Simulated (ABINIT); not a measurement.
# A GW chain in ABINIT: Mg2Ge (Fm-3m), part 3 of 3

Wanted: ground state, empty states, screening and self-energy for Mg2Ge (Fm-3m).

ABINIT 10.8.3; PBE and many-body steps on it, plane waves. Known limits of the many-body steps: not at the basis limit; mesh may overstate the screening; no spin-orbit coupling; coarse k mesh.

So far. Step 4 (Empty states on the mesh, 4×4×4 mesh, 156 bands): On this mesh the gap is 0.135 eV. Step 5 (Screening, 4×4×4 mesh, 142 bands, screening to 130.6 eV): Local fields lower ε∞ by 11 %.

The database entry behind the starting cell differs from later determinations by our own check (0.1 to 0.3 % short, probably kX units), so it need not match the best structure at ambient conditions.

## Step 6: Self-energy, 4×4×4 mesh, 142 bands, screening to 130.6 eV

The self-energy is evaluated for the states that the input lists, and the levels follow from it, in one-shot runs by the linearised quasiparticle equation.

This step: G0W0 on PBE, plane waves, norm-conserving pseudopotentials.

run.abi

```
acell 3*1.0 Angstrom
rprim 
  -0.000000000000 3.189000000000 3.189000000000
  3.189000000000 -0.000000000000 3.189000000000
  3.189000000000 3.189000000000 -0.000000000000
ntypat 2
znucl 12 32
natom 3
typat 1 1 2
xred 
  0.250000000000 0.250000000000 0.250000000000
  0.750000000000 0.750000000000 0.750000000000
  0.000000000000 0.000000000000 0.000000000000
pp_dirpath "pseudos"
pseudos "Mg.upf, Ge.upf"
ecut 56
ngkpt 4 4 4
nshiftk 1
shiftk 0 0 0
kptopt 1
chksymbreak 0
istwfk *1
occopt 1
irdwfk 1
optdriver 4
nband 142
gwcalctyp 0
ecutsigx 56
symsigma 1
nkptgw 2
kptgw 
  0.0000000000 0.0000000000 0.0000000000
  0.5000000000 0.5000000000 0.0000000000
bdgw 
  19 25
  20 23
ecuteps 4.8
irdscr 1
ppmodel 1
indata_prefix "in"
outdata_prefix "out"
tmpdata_prefix "tmp"
```

Launch:

```bash
$ OMP_NUM_THREADS=1 mpirun -n 4 abinit run.abi > log
```

Numbers of over 12 decimals in the logs are rounded to 6 here.

The log of the run:

```text
.Version 10.8.3 of ABINIT. v10.8.2 released Aug 2026.

 Symmetries : space group Fm -3 m (#225); Bravais cF (face-center cubic)
[... echo of the input left out ...]
== DATASET  1 ==================================================================
-   mpi_nproc: 4, omp_nthreads: 1 (-1 if OMP is not activated)

--- !DatasetInfo
iteration_state: {dtset: 1, }
dimensions: {natom: 3, nkpt: 8, mband: 142, nsppol: 1, nspinor: 1, nspden: 1, mpw: 8801, }
cutoff_energies: {ecut:  56.0, pawecutdg:  -1.0, }
electrons: {nelect:   4.20000000E+01, charge:   0.00000000E+00, occopt:   1.00000000E+00, tsmear:   1.00000000E-02, }

 SIGMA: Calculation of the GW corrections

 Based on a program developped by R.W. Godby, V. Olevano, G. Onida, and L. Reining.
 Incorporated in ABINIT by V. Olevano, G.-M. Rignanese, and M. Torrent.
.Using double precision arithmetic ; gwpc =  8

[... cell and pseudopotentials left out ...]
--------------------------------------------------------------------------------

 ==== K-mesh for the wavefunctions ====
 Number of points in the irreducible wedge :     8
[... list of points left out ...]
 Together with 48 symmetry operations and time-reversal symmetry
 yields    64 points in the full Brillouin Zone.

 ==== Q-mesh for screening function ====
 Number of points in the irreducible wedge :     8
[... list of points left out ...]
 Together with 48 symmetry operations and time-reversal symmetry
 yields    64 points in the full Brillouin Zone.

 vcoul_init : cutoff-mode = AUXILIARY_FUNCTION
 q-points for optical limit:   1
     1)      0.000010    0.000020    0.000030
 setmesh: FFT mesh size selected  =    60x   60x   60
          total number of points  =       216000

 Number of electrons calculated from density =   42.0000; Expected =   42.0000
 average of density, n =  0.095953
 r_s =    1.3550
 omega_plasma =   29.8803 [eV]

 === KS Band Gaps ===
  >>>> For spin  1
   Minimum direct gap =   1.0453 [eV], located at k-point      :   0.0000  0.0000  0.0000
   Fundamental gap    =   0.1347 [eV], Top of valence bands at :   0.0000  0.0000  0.0000
                                       Bottom of conduction at :   0.5000  0.5000  0.0000
 SIGMA fundamental parameters:
 PLASMON POLE MODEL  1
 number of plane-waves for SigmaX                 8801
 number of plane-waves for SigmaC and W            229
 number of plane-waves for wavefunctions          8801
 number of bands                                   142
 number of independent spin polarizations            1
 number of spinorial components                      1
 number of k-points in IBZ                           8
 number of q-points in IBZ                           8
 number of symmetry operations                      48
 number of k-points in BZ                           64
 number of q-points in BZ                           64
 number of frequencies for dSigma/dE                 9
 frequency step for dSigma/dE [eV]                0.25
 number of omega for Sigma on real axis              0
 max omega for Sigma on real axis  [eV]           0.00
 zcut for avoiding poles [eV]                     0.10

 EPSILON^-1 parameters (SCR file):
 dimension of the eps^-1 matrix on file            229
 dimension of the eps^-1 matrix used               229
 number of plane-waves for wavefunctions          8801
 number of bands                                   142
 number of q-points in IBZ                           8
 number of frequencies                               2
 number of real frequencies                          1
 number of imag frequencies                          1

 matrix elements of self-energy operator (all in [eV])

 Perturbative Calculation

--- !SelfEnergy_ee
iteration_state: {dtset: 1, }
kpoint     : [   0.000,    0.000,    0.000, ]
spin       : 1
KS_gap     :    1.045
QP_gap     :    1.607
Delta_QP_KS:    0.561
data: !SigmaeeData |
     Band     E0 <VxcDFT>   SigX SigC(E0)      Z dSigC/dE  Sig(E)    E-E0       E
       19   4.964 -11.379 -12.605   0.651   0.777  -0.288 -11.825  -0.446   4.518
       20   4.964 -11.379 -12.605   0.651   0.777  -0.288 -11.825  -0.446   4.518
       21   4.964 -11.379 -12.605   0.651   0.777  -0.288 -11.825  -0.446   4.518
       22   6.009 -11.247  -7.331  -3.769   0.783  -0.277 -11.132   0.115   6.125
       23   7.774  -9.833  -5.688  -4.049   0.777  -0.288  -9.758   0.075   7.849
       24   7.774  -9.833  -5.688  -4.049   0.777  -0.288  -9.758   0.075   7.849
       25   7.774  -9.833  -5.688  -4.049   0.777  -0.288  -9.758   0.075   7.849

--- !SelfEnergy_ee
iteration_state: {dtset: 1, }
kpoint     : [   0.500,    0.500,    0.000, ]
spin       : 1
KS_gap     :    2.156
QP_gap     :    2.560
Delta_QP_KS:    0.404
data: !SigmaeeData |
     Band     E0 <VxcDFT>   SigX SigC(E0)      Z dSigC/dE  Sig(E)    E-E0       E
       20   2.942 -10.548 -12.606   1.352   0.764  -0.309 -11.087  -0.539   2.403
       21   2.942 -10.548 -12.606   1.352   0.764  -0.309 -11.087  -0.539   2.403
       22   5.099  -8.133  -4.808  -3.497   0.789  -0.267  -8.269  -0.136   4.963
       23   5.507  -9.743  -6.202  -3.586   0.783  -0.277  -9.778  -0.035   5.472

== END DATASET(S) ==============================================================
================================================================================

 -outvars: echo values of variables after computation  --------
           etotal      0.0000000000E+00
            nband         142
             nkpt           8
          spgroup         225
 [... the other variables as echoed above ...]

 Calculation completed.
```

Run time: 15 s. Hardware: 4 MPI ranks of Intel Xeon 6975P-C (Granite Rapids), shared host; peak memory 2 GiB.

Numbers from this step:

- G0W0 gap on the points computed: 0.4450 eV
- starting gap on the mesh: 0.1350 eV
- k of the valence top: 0, 0, 0
- k of the conduction bottom: 0.5, 0.5, 0
- Z at the valence top: 0.777
- Z at the conduction bottom: 0.789
- least direct G0W0 gap on the computed points: 1.607 eV

The gap on the mesh goes from 0.13 eV to 0.45 eV, a correction of +0.31 eV.

Limits: finite bands, cutoff and mesh; no spin-orbit coupling; coarse k mesh. v1 is the top filled band, c1 the lowest empty one. Levels before and after the correction, in eV, zero at the valence-band top of each column:

```
           conduction bottom  valence top
Kohn-Sham               0.13         0.00
     G0W0               0.45         0.00
```

```csv
,level,energy (eV)
Kohn-Sham,Γ v3-v1,0.000
Kohn-Sham,Γ c1,1.045
Kohn-Sham,Γ c2-c4,2.811
Kohn-Sham,(0.5 0.5 0) v2-v1,-2.022
Kohn-Sham,(0.5 0.5 0) c1,0.135
Kohn-Sham,(0.5 0.5 0) c2,0.543
G0W0,Γ v3-v1,0.000
G0W0,Γ c1,1.607
G0W0,Γ c2-c4,3.331
G0W0,(0.5 0.5 0) v2-v1,-2.115
G0W0,(0.5 0.5 0) c1,0.445
G0W0,(0.5 0.5 0) c2,0.954
```

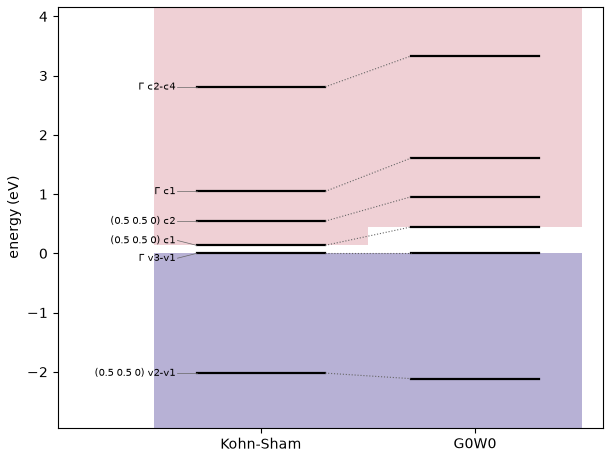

Levels before and after the correction. Shaded: valence and conduction bands.

## Step 7: Where the time went

Times are wall times on 4 MPI ranks of Intel Xeon 6975P-C (Granite Rapids), shared host, good to a factor of about two.

| step | time | share | memory (GiB) |
| --- | --- | --- | --- |
| ground state | 28 s | 10 % | 0.52 |
| bands along the symmetry lines | 38 s | 13 % | 0.54 |
| empty states on the mesh | 87 s | 30 % | 0.58 |
| screening | 2.1 min | 43 % | 2.4 |
| self-energy | 15 s | 5 % | 2.0 |

## Step 8: Results

```yaml
pbe_gap: 0.13 eV, indirect
g0w0_gap_on_the_mesh: 0.45 eV
gw_settings: 4×4×4 mesh, 142 bands, screening to 130.6 eV, Godby-Needs plasmon pole
known_limits: not at the basis limit; mesh may overstate the screening; no spin-orbit coupling; coarse k mesh
```

G0W0 moves the gap on the mesh from 0.13 eV to 0.45 eV (+0.31 eV), with Z of 0.78 and 0.79 at the edges. Local fields lower the RPA ε∞ on this mesh from 41.96 to 37.37. Only 2 of the mesh's irreducible points were corrected, so a valley elsewhere could overtake. Bands and cutoff are finite, so the gap is not at the basis limit. The miss can reach some tenths of an eV and take either sign; the mesh is an error of its own. In the G0W0 run levels were corrected at 2 k points alone, so a gap called «on the mesh» is the least over those, and an edge elsewhere would be missed. The 4×4×4 mesh is coarse for this cell, which bears on the long-range parts of exchange and screening. The RPA ε∞ on this mesh reaches over 25; with a narrow direct gap a coarse mesh can overstate it, and the correction is then too small. The many-body steps are scalar-relativistic: spin-orbit coupling is not in them.

[Paths, hosts, dates, memory and timing lines, banners, echoed tables and standing remarks are left out of the program output.]

[Logs are printed without paths, hosts, clocks, repeated set-up lines and the standing remarks that a program may print on its own settings, such as how far it seeks lower states.]

[Runs of the session that timed out or met a known fault of the program may be left out.]

[Hosts, paths, dates, database ids (printed as entryN), source tags and the programs' standing remarks are cut or masked in the printed files.]

[G0W0 gaps are taken among the corrected bands and points alone; a level outside them can change the order at an edge.]

[Where the unnamed code stands beside ABINIT at settings called matched, ABINIT's density can come from a denser mesh and the files from another edition; pairs whose starting gaps differed by over 0.03 eV were left out, so agreement reads better than it is.]
